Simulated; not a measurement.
# Si₂B₂H₈: reading failed and doubtful runs

Aim: try 3 inputs for Si₂B₂H₈ as typed, read how each ends, and find what has to change.

Program: an electronic-structure code, Gaussian basis. Level of theory: the settings change from run to run. These are calculated values, not measurements.

1 further run of the same task is left out (it didn't finish).

### Step 1. The molecule

An earlier PBE0-D4 in a triple-zeta def2 set relaxation fixed the geometry.

SMILES `B[SiH](B)[SiH3]`, 12 atoms, charge 0, spin multiplicity 1.

Atoms are counted from 1 here; the program's logs count them from 0.

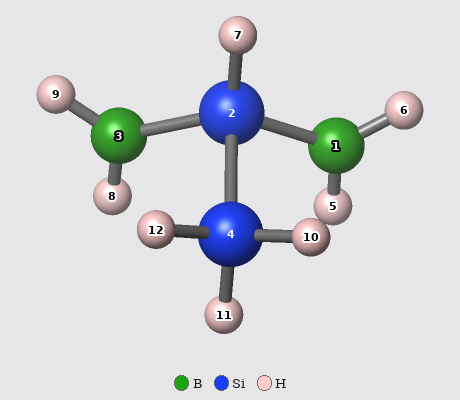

The geometry (boron green, silicon blue, hydrogen pink); atoms are numbered from 1 in the order of the file.

Coordinates:

```xyz
12

B    -1.0837    1.6788   -0.2613
Si    0.3137    0.5870    0.6201
B    -0.2878   -0.8822    1.8038
Si    0.8009   -0.7750   -1.2618
H    -2.1281    1.1649   -0.5349
H    -0.8998    2.8123   -0.5919
H     1.5812    1.2781    0.9884
H    -1.3213   -1.4316    1.5590
H     0.3732   -1.2860    2.7137
H     1.2806    0.0644   -2.3923
H    -0.4181   -1.5095   -1.6865
H     1.8660   -1.7562   -0.9223
```

### Step 2. Try 1

in.yaml reads:

```yaml
crystal:
  periodic: [false, false, false]
  atoms:
    - {symbol: B, position_ang: [-0.957893, 1.704715, -0.232379]}
    - {symbol: Si, position_ang: [0.105723, 0.643918, 0.548102]}
    - {symbol: B, position_ang: [-0.393313, -0.986529, 1.805268]}
    - {symbol: Si, position_ang: [0.703103, -0.855276, -1.173106]}
    - {symbol: H, position_ang: [-2.006338, 1.504899, -0.661532]}
    - {symbol: H, position_ang: [-0.808213, 2.771797, -0.698425]}
    - {symbol: H, position_ang: [1.536670, 1.262261, 0.848014]}
    - {symbol: H, position_ang: [-1.313664, -1.605779, 1.552051]}
    - {symbol: H, position_ang: [0.533602, -1.338899, 2.477396]}
    - {symbol: H, position_ang: [1.587215, -0.105127, -2.232796]}
    - {symbol: H, position_ang: [-0.319316, -1.417283, -1.876357]}
    - {symbol: H, position_ang: [1.944406, -1.994964, -0.813910]}
basis:
  gaussian: {orbitals: 6-31G}
hamiltonian: {xc: {name: HF}}
correlation: {method: mp2, frozen_orbitals: {B: 9}}
scf: {lower_state_search: full}
output: {forces: true}
```

Launch:

```
$ dft run in.yaml --threads 2 --pin off --events-out ev --progress --plain --max-ram 4352MiB
```

Output:

```text
Functional definition: HF
  name "HF"
  cite "Fock, Z. Phys. 61, 126 (1930) doi:10.1007/BF01340294"
  parent pbe
  exchange = exact_x
  correlation = 0
Error: "frozen_orbitals" has no count for Si
```

Wall time 0.05 s (2 threads of Intel Xeon Platinum 8488C, shared host).

What is wrong: Refused before any calculation. Frozen orbitals are typed for one element alone, and the program wants a count for each. Its coordinates are also moved off the relaxed structure. To mend it, leave frozen_orbitals out, or give every element a count that its core really has.

### Step 3. Try 2

in.yaml reads:

```yaml
crystal:
  periodic: [false, false, false]
  atoms:
    - {symbol: B, position_ang: [-1.083686, 1.678804, -0.261340]}
    - {symbol: Si, position_ang: [0.313748, 0.587020, 0.620085]}
    - {symbol: B, position_ang: [-0.287829, -0.882246, 1.803811]}
    - {symbol: Si, position_ang: [0.800913, -0.774989, -1.261794]}
    - {symbol: H, position_ang: [-2.128140, 1.164865, -0.534881]}
    - {symbol: H, position_ang: [-0.899773, 2.812291, -0.591919]}
    - {symbol: H, position_ang: [1.581238, 1.278131, 0.988394]}
    - {symbol: H, position_ang: [-1.321298, -1.431643, 1.559013]}
    - {symbol: H, position_ang: [0.373191, -1.285987, 2.713704]}
    - {symbol: H, position_ang: [1.280643, 0.064399, -2.392263]}
    - {symbol: H, position_ang: [-0.418143, -1.509515, -1.686540]}
    - {symbol: H, position_ang: [1.866034, -1.756229, -0.922268]}
basis:
  gaussian: {orbitals: def2-SVP}
total_charge: 1
magnetization: {spin_polarized: true, initial_magnetization: 2}
hamiltonian: {xc: {name: LC-wPBE}}
```

Launched as before.

Output:

```text
Error: a molecule whose nuclei and cores have a total charge of 46 cannot have a net charge of 1 together with 2 unpaired electrons
```

Run time: 0.05 s. Hardware: 2 threads of Intel Xeon Platinum 8488C, shared host.

Diagnosis: Refused before any calculation. The number of unpaired electrons doesn't fit the electron count. Cure: make charge and initial_magnetization agree: an even electron count takes an even number of unpaired electrons.

### Step 4. Try 3

in.yaml reads:

```yaml
crystal:
  periodic: [false, false, false]
  atoms:
    - {symbol: B, position_ang: [-1.143254, 1.668795, -0.435737]}
    - {symbol: Si, position_ang: [0.334790, 0.630323, 0.762276]}
    - {symbol: B, position_ang: [-0.196637, -0.755217, 1.653531]}
    - {symbol: Si, position_ang: [0.929596, -0.852777, -1.253584]}
    - {symbol: H, position_ang: [-2.135771, 1.077464, -0.656381]}
    - {symbol: H, position_ang: [-0.917955, 2.861131, -0.720377]}
    - {symbol: H, position_ang: [1.432264, 1.437898, 1.031815]}
    - {symbol: H, position_ang: [-1.292048, -1.415148, 1.667911]}
    - {symbol: H, position_ang: [0.335259, -1.146122, 2.622512]}
    - {symbol: H, position_ang: [1.158968, 0.084253, -2.496798]}
    - {symbol: H, position_ang: [-0.459300, -1.456358, -1.420863]}
    - {symbol: H, position_ang: [1.788884, -1.667602, -0.955042]}
basis:
  gaussian: {orbitals: pcseg-2}
hamiltonian: {xc: {name: r2SCAN0}, dispersion: d3bjatm, pseudopotentials: {relativity: none}}
relax: {f_tol: 0.0001, max_steps: 3}
```

Launched as before.

Output:

```text
Functional definition: r2SCAN0
  name "r2SCAN0"
  cite "Bursch, Neugebauer, Ehlert & Grimme, J. Chem. Phys. 156, 134105 (2022) doi:10.1063/5.0086040"
  cite "Furness, Kaplan, Ning, Perdew & Sun, J. Phys. Chem. Lett. 11, 8208 (2020) doi:10.1021/acs.jpclett.0c02405"
  cite "Furness, Kaplan, Ning, Perdew & Sun, J. Phys. Chem. Lett. 11, 9248 (2020) doi:10.1021/acs.jpclett.0c03077"
  parent r2scan
  parameter a = 0.25
  parameter k0 = 0.174
  parameter k1 = 0.065
  parameter a1 = 4.9479
  exchange = (1 - a)*r2scan_x(k0 = k0, k1 = k1, a1 = a1) + a*exact_x
  correlation = r2scan_c
1362 factors; their error is unknown
mean field evaluation 1: about -17228.8070 eV, gradient 3.0e1 eV
mean field evaluation 2: about -17228.8564 eV, gradient 2.8e1 eV
mean field evaluation 4: about -17231.8151 eV, gradient 1.6e0 eV
mean field evaluation 8: about -17231.8243 eV, gradient 8.3e-2 eV
mean field evaluation 16: about -17231.8377 eV, gradient 1.2e-4 eV
mean field -17231.83768143 eV, -633.2583546336 hartree, gradient 6.4e-5 eV, S^2 0.000000; 0 other end points of the search recorded, 0 dependent functions left out
the calculation of the forces begins
reference -17231.83769974 eV, -633.2583553064 hartree; 23, 23 occupied and 217, 217 virtual orbitals, 1362 factors
relax step   1: F+E_penalty+E_count = -17231.93470129 eV  Δ(F+E_penalty+E_count) = +0.000e0 eV  max|allowed force component| = 7.578e0 eV/Å  Δτ_max = 0.0000 Å  (29 SCF iters, accepted)
these checks for a lower state are left out or cut short: starts, cluster_reference, orbital_swaps, neighbouring_geometries, increment
1362 factors; their error is unknown
mean field -17233.75293072 eV, -633.3287387465 hartree, gradient 6.7e-6 eV, S^2 0.000000; 0 other end points of the search recorded, 0 dependent functions left out
the calculation of the forces begins
reference -17233.75294893 eV, -633.3287394160 hartree; 23, 23 occupied and 217, 217 virtual orbitals, 1362 factors
relax step   2: F+E_penalty+E_count = -17233.84926573 eV  Δ(F+E_penalty+E_count) = -1.915e0 eV  max|allowed force component| = 3.504e0 eV/Å  Δτ_max = 0.1950 Å  (35 SCF iters, accepted)
these checks for a lower state are left out or cut short: starts, cluster_reference, orbital_swaps, neighbouring_geometries, increment
1362 factors; their error is unknown
mean field evaluation 32: about -17234.1718 eV, gradient 2.1e-5 eV
mean field -17234.17178736 eV, -633.3441314441 hartree, gradient 2.1e-5 eV, S^2 0.000000; 0 other end points of the search recorded, 0 dependent functions left out
the calculation of the forces begins
reference -17234.17180552 eV, -633.3441321117 hartree; 23, 23 occupied and 217, 217 virtual orbitals, 1362 factors
relax step   3: F+E_penalty+E_count = -17234.26783424 eV  Δ(F+E_penalty+E_count) = -4.186e-1 eV  max|allowed force component| = 8.254e-1 eV/Å  Δτ_max = 0.1973 Å  (29 SCF iters, accepted)
Error: geometry relaxation did not converge after 3 steps: max|allowed force component| = 8.25e-1 eV/Å (threshold 1.0e-4). Raise `relax.max_steps` over both its present limit and 3, loosen `relax.f_tol`, or start from a geometry closer to equilibrium. Where this run's directory can be resumed (`checkpoint.write`), a resume goes on for up to `relax.max_steps` more
```

Wall time 18 s (2 threads of Intel Xeon Platinum 8488C, shared host); peak memory 0.68 GiB.

Diagnosis: It stopped unconverged. The relaxation is allowed too few steps for its threshold. The start was also shaken off the relaxed geometry, so there is far to go. Fix: raise relax.max_steps.

### Step 5. Summary

| try | level | ended | cause | time |
| --- | --- | --- | --- | --- |
| 1 | MP2/6-31G | refused | frozen orbitals are typed for one element alone, and the program wants a count for each | 0.05 s |
| 2 | LC-wPBE/def2-SVP | refused | the number of unpaired electrons doesn't fit the electron count | 0.05 s |
| 3 | r2SCAN0/pcseg-2 | not converged | the relaxation is allowed too few steps for its threshold | 18 s |

In words: 2 refused, 1 not converged. A refusal costs next to no computing time.
